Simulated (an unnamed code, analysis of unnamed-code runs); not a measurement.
**Hyperfine coupling of the H centre (neutral interstitial F) in CaF2 (PBE0 on PBE structures)**

Subject: H centre (neutral interstitial F) in CaF2. Wanted: its hyperfine coupling, in one set-up (PBE0 on PBE structures, 96-site cell, PBE lattice, 420 eV, k: 2x2x2 shifted 0.5 0.5 0.5 then the zone centre alone). The model is a cell of 96 host atoms with 1 F put in. The isotropic coupling follows from the spin density at the nucleus, the nuclear g-factor and the total spin. Exact exchange opens the gap, stiffens bonds and lessens the self-interaction error, at many times the cost.

What was measured. 19F on the interstitial side, contact part, printed as 230 G: 644.6 MHz, by EPR (spin resonance) (quoted in “Geometry and charge distribution of H centres in the fluorite structure”, 1981, S Parker, K S Song, C R A Catlow and A M Stoneham, quoting earlier work (1974)). 19F on the lattice side, contact part, printed as 221 G: 619.4 MHz, by EPR (spin resonance) (quoted in “Geometry and charge distribution of H centres in the fluorite structure”, 1981, S Parker, K S Song, C R A Catlow and A M Stoneham, quoting earlier work (1974)). The runs below try to reproduce this.

Main program and level: unnamed code; plane-wave PAW DFT, PBE; relaxation of all atoms of a defect supercell.

### 1. The starting structure

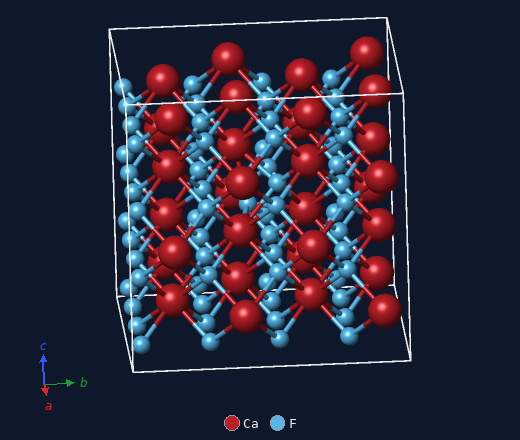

Start, viewed slightly off an axis; calcium red, fluorine blue.

The cell holds 97 atoms: 32 Ca and 65 F. Its edges and angles: a = 11.021 Å, b = 11.021 Å, c = 11.021 Å, α = 90.0°, β = 90.0°, γ = 90.0°. It derives from CaF2 (space group Fm-3m). Nearest the centre at fractional (0.333, 0.333, 0.333): F97 at 0.81 Å, F12 at 1.16 Å, Ca27 at 2.25 Å, Ca16 at 2.25 Å, Ca50 at 2.25 Å, F6 at 2.38 Å, F7 at 2.38 Å, F8 at 2.38 Å.

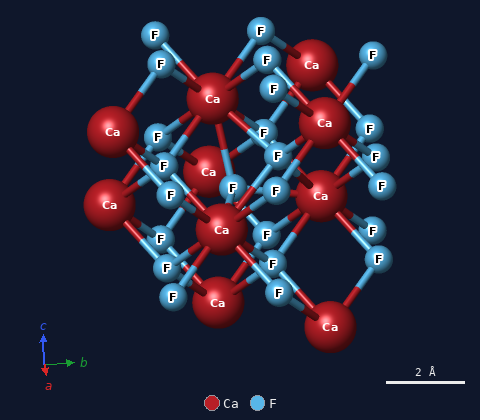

The atoms within 5 Å of the centre.

The host's primitive cell comes from a first run (plane-wave PAW DFT, PBE; relaxation of the host's cell and atoms): vectors of 3.896, 3.896 and 3.896 Å. That is 13.94 Å³ an atom, 2.7 % over the diffraction cell's volume. The supercell is built on it.

### 2. Relaxation, charge 0

Every later number rests on the structure around the defect, so the atoms are relaxed at the host's lattice first.

relax/input.yaml

```yaml
relax:
  f_tol: 0.02
  max_steps: 80
  escape_saddle: false
crystal:
  lattice:
    - [11.02087041, 0.0, 0.0]
    - [0.0, 11.02087041, 0.0]
    - [0.0, 0.0, 11.02087041]
  atoms:
    - { symbol: Ca, position: [0.0, 0.0, 0.0] }
    - { symbol: Ca, position: [0.0, 0.25, 0.25] }
    - { symbol: Ca, position: [0.25, 0.0, 0.25] }
    - { symbol: Ca, position: [0.25, 0.25, 0.0] }
    - { symbol: F, position: [0.125, 0.125, 0.125] }
    - { symbol: F, position: [0.125, 0.375, 0.375] }
    - { symbol: F, position: [0.375, 0.125, 0.375] }
    - { symbol: F, position: [0.375, 0.375, 0.125] }
    - { symbol: F, position: [0.125, 0.125, 0.375] }
    - { symbol: F, position: [0.125, 0.375, 0.125] }
    - { symbol: F, position: [0.375, 0.125, 0.125] }
    - { symbol: F, position: [0.393337935, 0.393337935, 0.393337935] }
[... 3 atom lines left out ...]
    - { symbol: Ca, position: [0.25, 0.25, 0.5] }
    - { symbol: F, position: [0.125, 0.125, 0.625] }
[... 2 atom lines left out ...]
    - { symbol: F, position: [0.375, 0.375, 0.625] }
[... 1 atom line left out ...]
    - { symbol: F, position: [0.125, 0.375, 0.625] }
    - { symbol: F, position: [0.375, 0.125, 0.625] }
    - { symbol: F, position: [0.375, 0.375, 0.875] }
[... 2 atom lines left out ...]
    - { symbol: Ca, position: [0.25, 0.5, 0.25] }
[... 1 atom line left out ...]
    - { symbol: F, position: [0.125, 0.625, 0.125] }
[... 1 atom line left out ...]
    - { symbol: F, position: [0.375, 0.625, 0.375] }
[... 1 atom line left out ...]
    - { symbol: F, position: [0.125, 0.625, 0.375] }
[... 1 atom line left out ...]
    - { symbol: F, position: [0.375, 0.625, 0.125] }
    - { symbol: F, position: [0.375, 0.875, 0.375] }
    - { symbol: Ca, position: [0.0, 0.5, 0.5] }
[... 1 atom line left out ...]
    - { symbol: Ca, position: [0.25, 0.5, 0.75] }
    - { symbol: Ca, position: [0.25, 0.75, 0.5] }
    - { symbol: F, position: [0.125, 0.625, 0.625] }
[... 5 atom lines left out ...]
    - { symbol: F, position: [0.375, 0.625, 0.625] }
[... 2 atom lines left out ...]
    - { symbol: Ca, position: [0.5, 0.25, 0.25] }
[... 2 atom lines left out ...]
    - { symbol: F, position: [0.625, 0.125, 0.125] }
    - { symbol: F, position: [0.625, 0.375, 0.375] }
[... 2 atom lines left out ...]
    - { symbol: F, position: [0.625, 0.125, 0.375] }
    - { symbol: F, position: [0.625, 0.375, 0.125] }
[... 1 atom line left out ...]
    - { symbol: F, position: [0.875, 0.375, 0.375] }
    - { symbol: Ca, position: [0.5, 0.0, 0.5] }
    - { symbol: Ca, position: [0.5, 0.25, 0.75] }
[... 1 atom line left out ...]
    - { symbol: Ca, position: [0.75, 0.25, 0.5] }
[... 5 atom lines left out ...]
    - { symbol: F, position: [0.625, 0.375, 0.625] }
[... 2 atom lines left out ...]
    - { symbol: Ca, position: [0.5, 0.5, 0.0] }
    - { symbol: Ca, position: [0.5, 0.75, 0.25] }
    - { symbol: Ca, position: [0.75, 0.5, 0.25] }
[... 1 atom line left out ...]
    - { symbol: F, position: [0.625, 0.625, 0.125] }
[... 3 atom lines left out ...]
    - { symbol: F, position: [0.625, 0.625, 0.375] }
[... 3 atom lines left out ...]
    - { symbol: Ca, position: [0.5, 0.5, 0.5] }
[... 11 atom lines left out ...]
    - { symbol: F, position: [0.290438, 0.290438, 0.290438] }
basis:
  ecutwfc: 420
  xc_grid: 2
hamiltonian:
  xc: pbe
kpoints:
  mp_grid: { grid: [2, 2, 2], shift: [0.5, 0.5, 0.5] }
magnetization:
  spin_polarized: true
  initial_magnetization: 1
  spin_locking: { lock_magnetization: hard }
scf:
  occupations: { method: fermi_dirac, width: 0.01 }
  max_iter: 120
output:
  forces: true
checkpoint:
  write: "../relax.run"
  compress: false
  write_wavefunctions: true
  write_every: 100000
```

On the command line:

```sh
$ dft run input.yaml --threads 4 --pin off --max-ram 7536MiB --backend cpu --events-out ev --progress --plain --runs-dir out
```

Numbers of over 12 decimals in the logs are rounded to 6 here.

Log:

```text
[... repeated set-up lines and file paths are left out, and long positions are rounded to six places ...]
Engine: dft, aarch64-unknown-linux-gnu
Pseudopotentials: kind: paw
Pseudopotential: Ca, paw, valence charge 10, recommended cutoff 420 eV (normal), Ca.paw
Pseudopotential: F, paw, valence charge 7, recommended cutoff 420 eV (normal), F.paw
Functional definition: PBE
  parameter kappa = 0.804
  parameter beta = 0.066725
  exchange = pbe_x(kappa = kappa, mu = beta*pi^2/3)
  correlation = pbe_c(beta = beta)
Crystal: 97 atoms, lattice volume = 1338.590 Å³
Basis set: ecut = 420 eV, 26145 PW (Γ), exchange–correlation on 150×150×150 points (8 copies of the dense FFT grid, shifted against one another)
Bands: 485, of which v1, the nominal top of the filled ones, is band 388 counted from 1 (387 counted from 0)
Symmetry: 6 space group operations
Space group: R3m (ITA 160), of the structure as read, at distance tolerance 1.1e-4 Å
Magnetic group: BNS 160.65 (UNI 1295), of the structure as read, at distance tolerance 1.1e-4 Å
k-points: 2 of 8 (time reversal used)
Non-local potential: Ca, projectors of the file, l = 0: 3, l = 1: 2, l = 2: 2
Non-local potential: F, projectors of the file, l = 0: 2, l = 1: 2, l = 2: 1
PAW form: soft (Blöchl's): semilocal exchange-correlation on the pseudo side does not see the compensation charge
PAW one-centre angular grid: Ca, 110 points (default); XC on 64 Gauss nodes
PAW one-centre angular grid: F, 110 points (default); XC on 64 Gauss nodes
Initial density: superposition of atomic densities (chi_scale 0.1, normalization cell, long waves kept (reshape's long-wave potential 0.35 eV rms))
Starting moments: Σ|m| = 1 μB on 97 of 97 sites
Initial wavefunctions: pseudopotential atomic-orbital guess
Functional: x = pbe(κ = 0.804, μ = 0.219515), c = pbe(β = 0.066725)
SCF iter   1: F=—  HF=-110977.586517 eV  |F-HF|=—  |Δ(HF+E_count)|=         —  Δρ=8.24e-2 (↑7.94e-2 ↓8.24e-2)  dr2=3.55e2  dr2_m=8.72e-1  M=1.000 μB ∫|m|=1.090 μB  β_m=0.30  ethr=3.10e-3  ⟨swp⟩=10.0  Hψ=10788  notcnv=0  defer=28
preconditioner: auto → Resta (q_TF=auto, 2.491 Å⁻¹)  ε∞=11.8  [insulator: Δε(μ)=0.471 eV  Ē_g=6.113 eV  σ=0.010 eV  W_gap=1.00  n_scr=364 (ndim 8)  ℏωp=20.1 eV  f_vac=0.000  D(μ)=0.00/eV (n_scr^D=0)  ε∞_Penn≈11.8]
spin=Collinear: Resta preconditioning applied to the charge; magnetization (m = ρ↑ − ρ↓) channel mixes plain (no charge-response kernel on spin).
SCF iter   2: F=—  HF=-110905.565414 eV  |F-HF|=—  |Δ(HF+E_count)|=    7.20e1  Δρ=3.23e-2 (↑3.01e-2 ↓3.23e-2)  dr2=7.39e1  dr2_m=7.35e-1  M=1.000 μB ∫|m|=1.091 μB  β_m=0.39  ethr=3.10e-3  ⟨swp⟩=4.0  Hψ=3966  notcnv=0  defer=330
SCF iter   3: F=—  HF=-110885.544819 eV  |F-HF|=—  |Δ(HF+E_count)|=    2.00e1  Δρ=1.64e-2 (↑1.49e-2 ↓1.64e-2)  dr2=2.22e1  dr2_m=2.35e-1  M=1.000 μB ∫|m|=1.084 μB  β_m=0.63  ethr=3.10e-3  ⟨swp⟩=5.0  Hψ=3838  notcnv=0  defer=372
SCF iter   4: F=—  HF=-110877.828651 eV  |F-HF|=—  |Δ(HF+E_count)|=    7.72e0  Δρ=1.65e-2 (↑7.31e-3 ↓1.65e-2)  dr2=5.21e0  dr2_m=4.57e-1  M=1.000 μB ∫|m|=1.106 μB  β_m=0.59  ethr=2.86e-3  ⟨swp⟩=5.0  Hψ=3509  notcnv=0  defer=372
SCF iter   5: F=—  HF=-110877.330779 eV  |F-HF|=—  |Δ(HF+E_count)|=   4.98e-1  Δρ=5.27e-3 (↑4.11e-3 ↓5.27e-3)  dr2=1.06e0  dr2_m=1.96e-2  M=1.000 μB ∫|m|=1.091 μB  β_m=0.67  ethr=6.72e-4  ⟨swp⟩=5.8  Hψ=3727  notcnv=0  defer=367
SCF iter   6: F=—  HF=-110877.491755 eV  |F-HF|=—  |Δ(HF+E_count)|=   1.61e-1  Δρ=2.07e-3 (↑2.07e-3 ↓2.06e-3)  dr2=3.03e-1  dr2_m=2.03e-4  M=1.000 μB ∫|m|=1.091 μB  β_m=0.66  ethr=1.37e-4  ⟨swp⟩=6.5  Hψ=3756  notcnv=0  defer=366
SCF iter   7: F=—  HF=-110877.570325 eV  |F-HF|=—  |Δ(HF+E_count)|=   7.86e-2  Δρ=1.02e-3 (↑7.40e-4 ↓1.02e-3)  dr2=6.63e-2  dr2_m=1.51e-3  M=1.000 μB ∫|m|=1.088 μB  β_m=0.83  ethr=3.90e-5  ⟨swp⟩=5.5  Hψ=3090  notcnv=0  defer=378
SCF iter   8: F=—  HF=-110877.643638 eV  |F-HF|=—  |Δ(HF+E_count)|=   7.33e-2  Δρ=5.26e-4 (↑3.97e-4 ↓5.26e-4)  dr2=1.36e-2  dr2_m=2.13e-4  M=1.000 μB ∫|m|=1.086 μB  β_m=0.85  ethr=8.55e-6  ⟨swp⟩=6.0  Hψ=3754  notcnv=0  defer=378
SCF iter   9: F=—  HF=-110877.649078 eV  |F-HF|=—  |Δ(HF+E_count)|=   5.44e-3  Δρ=2.79e-4 (↑2.36e-4 ↓2.79e-4)  dr2=4.93e-3  dr2_m=1.84e-5  M=1.000 μB ∫|m|=1.086 μB  β_m=0.79  ethr=1.76e-6  ⟨swp⟩=5.5  Hψ=3080  notcnv=0  defer=378
SCF iter  10: F=—  HF=-110877.644604 eV  |F-HF|=—  |Δ(HF+E_count)|=   4.47e-3  Δρ=1.35e-4 (↑8.67e-5 ↓1.35e-4)  dr2=1.55e-3  dr2_m=3.44e-5  M=1.000 μB ∫|m|=1.086 μB  β_m=0.90  ethr=6.36e-7  ⟨swp⟩=5.0  Hψ=3433  notcnv=0  defer=370
SCF iter  11: F=—  HF=-110877.644226 eV  |F-HF|=—  |Δ(HF+E_count)|=   3.78e-4  Δρ=5.55e-5 (↑4.82e-5 ↓5.55e-5)  dr2=3.64e-4  dr2_m=1.98e-6  M=1.000 μB ∫|m|=1.087 μB  β_m=0.93  ethr=2.00e-7  ⟨swp⟩=5.2  Hψ=3005  notcnv=0  defer=375
SCF iter  12: F=—  HF=-110877.644205 eV  |F-HF|=—  |Δ(HF+E_count)|=   2.14e-5  Δρ=6.85e-5 (↑5.62e-5 ↓6.85e-5)  dr2=1.43e-4  dr2_m=3.51e-6  M=1.000 μB ∫|m|=1.087 μB  β_m=0.80  ethr=4.70e-8  ⟨swp⟩=3.8  Hψ=3395  notcnv=0  defer=369
SCF iter  13: F=—  HF=-110877.644202 eV  |F-HF|=—  |Δ(HF+E_count)|=   2.96e-6  Δρ=1.81e-5 (↑1.43e-5 ↓1.81e-5)  dr2=1.86e-5  dr2_m=7.10e-7  M=1.000 μB ∫|m|=1.087 μB  β_m=0.90  ethr=1.85e-8  ⟨swp⟩=3.0  Hψ=3198  notcnv=0  defer=369
SCF iter  14: F=-110877.644230 eV  HF=-110877.644232 eV  |F-HF|=2.25e-6  |Δ(HF+E_count)|=   3.07e-5  Δρ=9.61e-6 (↑8.40e-6 ↓9.61e-6)  dr2=3.52e-6  dr2_m=4.92e-8  M=1.000 μB ∫|m|=1.087 μB  ethr=1.29e-9  ⟨swp⟩=3.0  Hψ=4606  notcnv=0
SCF 1 converged in 14 iterations: F = -110877.644230 eV  dr2 = 3.52e-6
  greatest PAW one-centre occupation: 0.995 electrons in one spin orbital (limit 2), on the Ca atom at site 84 (counted from 0), in its partial waves of l = 0
relax step   1: F+E_penalty+E_count = -110877.64423017 eV  Δ(F+E_penalty+E_count) = +0.000e0 eV  max|allowed force component| = 1.319e0 eV/Å  Δτ_max = 0.0000 Å  (14 SCF iters, dr2 threshold 1.00e-5 eV, accepted)
[... the SCF cycles and remarks between the steps are left out from here to the last step ...]
relax step   2: F+E_penalty+E_count = -110878.16161151 eV  Δ(F+E_penalty+E_count) = -5.174e-1 eV  max|allowed force component| = 6.749e-1 eV/Å  Δτ_max = 0.1816 Å  (8 SCF iters, dr2 threshold 1.00e-4 eV, accepted)
relax step   3: F+E_penalty+E_count = -110878.38684891 eV  Δ(F+E_penalty+E_count) = -2.252e-1 eV  max|allowed force component| = 4.018e-1 eV/Å  Δτ_max = 0.2000 Å  (8 SCF iters, dr2 threshold 2.85e-5 eV, accepted)
relax step   4: F+E_penalty+E_count = -110878.46401802 eV  Δ(F+E_penalty+E_count) = -7.717e-2 eV  max|allowed force component| = 1.272e-1 eV/Å  Δτ_max = 0.1815 Å  (8 SCF iters, dr2 threshold 4.23e-5 eV, accepted)
relax step   5: F+E_penalty+E_count = -110878.48391494 eV  Δ(F+E_penalty+E_count) = -1.990e-2 eV  max|allowed force component| = 3.795e-2 eV/Å  Δτ_max = 0.0628 Å  (8 SCF iters, dr2 threshold 1.62e-6 eV, accepted)
relax step   6: F+E_penalty+E_count = -110878.43786203 eV  Δ(F+E_penalty+E_count) = +4.605e-2 eV  max|allowed force component| = 2.316e-1 eV/Å  Δτ_max = 0.0987 Å  (10 SCF iters, rejected (line search))
SCF iter   1: F=—  HF=-110878.535079 eV  |F-HF|=—  |Δ(HF+E_count)|=         —  Δρ=2.93e-3 (↑1.83e-3 ↓2.93e-3)  dr2=1.91e-1  dr2_m=1.94e-2  M=1.000 μB ∫|m|=1.092 μB  β_m=0.30  ethr=1.84e-4  ⟨swp⟩=7.0  Hψ=6104  notcnv=0  defer=327
SCF iter   2: F=—  HF=-110878.507861 eV  |F-HF|=—  |Δ(HF+E_count)|=   2.72e-2  Δρ=1.86e-3 (↑1.21e-3 ↓1.86e-3)  dr2=7.07e-2  dr2_m=8.30e-3  M=1.000 μB ∫|m|=1.092 μB  β_m=0.51  ethr=2.46e-5  ⟨swp⟩=2.0  Hψ=3412  notcnv=0  defer=372
SCF iter   3: F=—  HF=-110878.496899 eV  |F-HF|=—  |Δ(HF+E_count)|=   1.10e-2  Δρ=8.41e-4 (↑3.55e-4 ↓8.41e-4)  dr2=1.26e-2  dr2_m=1.53e-3  M=1.000 μB ∫|m|=1.092 μB  β_m=0.47  ethr=9.12e-6  ⟨swp⟩=3.5  Hψ=3026  notcnv=0  defer=372
SCF iter   4: F=—  HF=-110878.495531 eV  |F-HF|=—  |Δ(HF+E_count)|=   1.37e-3  Δρ=2.74e-4 (↑1.60e-4 ↓2.74e-4)  dr2=1.28e-3  dr2_m=1.37e-4  M=1.000 μB ∫|m|=1.092 μB  β_m=0.52  ethr=1.63e-6  ⟨swp⟩=2.0  Hψ=3004  notcnv=0  defer=372
SCF iter   5: F=—  HF=-110878.495492 eV  |F-HF|=—  |Δ(HF+E_count)|=   3.88e-5  Δρ=1.39e-4 (↑7.13e-5 ↓1.39e-4)  dr2=3.69e-4  dr2_m=3.29e-5  M=1.000 μB ∫|m|=1.092 μB  β_m=0.49  ethr=1.66e-7  ⟨swp⟩=2.0  Hψ=2992  notcnv=0  defer=372
SCF iter   6: F=—  HF=-110878.495459 eV  |F-HF|=—  |Δ(HF+E_count)|=   3.23e-5  Δρ=4.04e-5 (↑2.78e-5 ↓4.04e-5)  dr2=3.22e-5  dr2_m=2.69e-6  M=1.000 μB ∫|m|=1.092 μB  β_m=0.58  ethr=4.76e-8  ⟨swp⟩=2.0  Hψ=2992  notcnv=0  defer=372
SCF iter   7: F=—  HF=-110878.491066 eV  |F-HF|=—  |Δ(HF+E_count)|=   4.39e-3  Δρ=2.46e-5 (↑1.37e-5 ↓2.46e-5)  dr2=1.29e-5  dr2_m=1.20e-6  M=1.000 μB ∫|m|=1.092 μB  β_m=0.61  ethr=4.16e-9  ⟨swp⟩=2.0  Hψ=3351  notcnv=0  defer=372
SCF iter   8: F=—  HF=-110878.491070 eV  |F-HF|=—  |Δ(HF+E_count)|=   4.13e-6  Δρ=5.87e-6 (↑4.39e-6 ↓5.87e-6)  dr2=6.64e-7  dr2_m=4.83e-8  M=1.000 μB ∫|m|=1.092 μB  β_m=0.64  ethr=1.67e-9  ⟨swp⟩=2.0  Hψ=2990  notcnv=0  defer=372
SCF iter   9: F=—  HF=-110878.491071 eV  |F-HF|=—  |Δ(HF+E_count)|=   2.05e-7  Δρ=2.04e-6 (↑1.84e-6 ↓2.04e-6)  dr2=1.23e-7  dr2_m=5.69e-9  M=1.000 μB ∫|m|=1.092 μB  β_m=0.74  ethr=8.57e-11  ⟨swp⟩=2.0  Hψ=2994  notcnv=0  defer=372
SCF iter  10: F=-110878.491071 eV  HF=-110878.491071 eV  |F-HF|=1.32e-9  |Δ(HF+E_count)|=   1.36e-7  Δρ=1.18e-6 (↑1.04e-6 ↓1.18e-6)  dr2=4.14e-8  dr2_m=9.59e-10  M=1.000 μB ∫|m|=1.092 μB  ethr=1.29e-11  ⟨swp⟩=3.0  Hψ=4928  notcnv=0
SCF 7 converged in 10 iterations: F = -110878.491071 eV  dr2 = 4.14e-8
relax step   7: F+E_penalty+E_count = -110878.49107069 eV  Δ(F+E_penalty+E_count) = -7.156e-3 eV  max|allowed force component| = 1.643e-2 eV/Å  Δτ_max = 0.0423 Å  (10 SCF iters, accepted)
NSCF: frozen V_eff on 2 k-points
the band table was solved once a step of the walk had ended and its energy, with any forces and stress, was formed, with the checks that follow a solve (7676 applications of the Hamiltonian). They found nothing against the state; [...]
SCF converged after 10 iterations
Stability checked in part: among states of this total moment the steps that led to this state did not find it unstable. No probe was made; neither looks for a lower state of another moment (fixed_total_moment; see scf.lower_state_search)
Magnetization: 1.0000 μB (388.0000 up, 387.0000 down)
Absolute magnetization: 1.0941 μB (∫|ρ↑−ρ↓|, with the PAW one-centre terms)
Spin contamination: 0.0020 ħ² per cell (⟨S²⟩ above its minimum at these occupations)
Per-site moments (μB) at R_I (Å): [(0.00051977, 0.978892), (-0.000439513, 0.975176), (-0.000439513, 0.975176), [... 94 left out ...]
Free energy (F): -110878.491071 eV
Harris-Foulkes:  -110878.491071 eV  (|F-HF|=1.32e-9)
Internal energy: -110878.491071 eV  (E = F + TS)
E sigma→0 (E₀):  -110878.491071 eV
Fermi energy:    3.377213 (↑ 6.871762, ↓ 3.377198) eV
--- Per-component energies (eV) ---
  E_band       = -6164.588351
  E_kinetic    = 22384.142749
  E_local      = -58333.252085  (includes V_loc(G=0)·N_el)
  E_nonlocal   = 6795.125721
  E_hartree    = 20777.904688
  E_xc         = -9641.127147
  E_vxc        = -12206.434913  (∫ρ·V_xc dr)
  E_paw        = -40502.536809  (= ΣΔE_a)
  E_vpaw       = -6360.114671  (= ΣTr[D̂ρ^β])
  E_aug_tail   = 0.132925  (compensation charges beyond the density's cutoff)
  E_ewald      = -52358.881112
  E_smearing   = -0.000000  (= −TS)
  E_closure    = -0.000000  (closes the sum)
  Σ components = -110878.491071   (vs F -110878.491071, Δ=0.00e0)
--- Forces (eV/Å), atoms counted from 1 ---
  atom   1  Ca    -0.01082687    -0.01082687    -0.01082687
  atom   2  Ca    -0.00749413     0.00469737     0.00469737
  [... 3 atoms left out ...]
  atom   6  F      0.00026965    -0.00347663    -0.00347663
  atom   7  F     -0.00347663     0.00026965    -0.00347663
  atom   8  F     -0.00347663    -0.00347663     0.00026965
  [... 1 atom left out ...]
  atom  10  F     -0.00047325    -0.00214994    -0.00047325
  [... 1 atom left out ...]
  atom  12  F      0.01523951     0.01523951     0.01523951
  [... 3 atoms left out ...]
  atom  16  Ca     0.00360002     0.00360002     0.00257918
  [... 10 atoms left out ...]
  atom  27  Ca     0.00360002     0.00257918     0.00360002
  [... 22 atoms left out ...]
  atom  50  Ca     0.00257918     0.00360002     0.00360002
  [... 34 atoms left out ...]
  atom  85  Ca    -0.00498105    -0.00498105    -0.00498105
  [... 11 atoms left out ...]
  atom  97  F     -0.01417853    -0.01417853    -0.01417853
  max |Σ_I F_I| component: 2.51e-5 eV/Å
--- Band table (eV) ---
  k-point 0 ↑: bands = ["-33.1319", "-33.1251", "-33.1251", "-33.0806", [... 477 left out ...] "13.0586", "13.0646", "13.0646", "13.1343"]
  k-point 1 ↑: bands = ["-33.1319", "-33.1251", "-33.1251", "-33.0806", [... 477 left out ...] "13.0369", "13.0512", "13.0620", "13.1247"]
  [... further k-points left out ...]
--- Relaxed structure (7 steps of the walk, 6 accepted, 0 SCFs on fresh bases) ---
  F+E_penalty+E_count = -110878.49107069 eV   max|allowed force component| = 1.643e-2 eV/Å
  atoms:
    - { symbol: Ca, position: [0.001021, 0.001021, 0.001021] }
    - { symbol: Ca, position: [0.001729, 0.253350, 0.253350] }
    [... 3 atoms left out ...]
    - { symbol: F, position: [0.113939, 0.382622, 0.382622] }
    - { symbol: F, position: [0.382622, 0.113939, 0.382622] }
    - { symbol: F, position: [0.382622, 0.382622, 0.113939] }
    [... 1 atom left out ...]
    - { symbol: F, position: [0.119955, 0.381782, 0.119955] }
    [... 1 atom left out ...]
    - { symbol: F, position: [0.370236, 0.370236, 0.370236] }
    [... 3 atoms left out ...]
    - { symbol: Ca, position: [0.245323, 0.245323, 0.499563] }
    [... 10 atoms left out ...]
    - { symbol: Ca, position: [0.245323, 0.499563, 0.245323] }
    [... 22 atoms left out ...]
    - { symbol: Ca, position: [0.499563, 0.245323, 0.245323] }
    [... 34 atoms left out ...]
    - { symbol: Ca, position: [0.504297, 0.504297, 0.504297] }
    [... 11 atoms left out ...]
    - { symbol: F, position: [0.261147, 0.261147, 0.261147] }
```

Wall time 24 min (4 threads of Arm Neoverse V2, shared host); peak memory 5.5 GiB.

(Continued in part 2 of 2.)

[Logs are printed without paths, hosts, clocks, repeated set-up lines and the standing remarks that a program may print on its own settings, such as how far it seeks lower states.]

[Hosts, paths, dates, database ids (printed as entryN), source tags and the programs' standing remarks are cut or masked in the printed files.]

[For some hosts the program warned that the k-mesh of the response run may be too coarse for force constants and the static dielectric constant; such warnings are not shown here.]
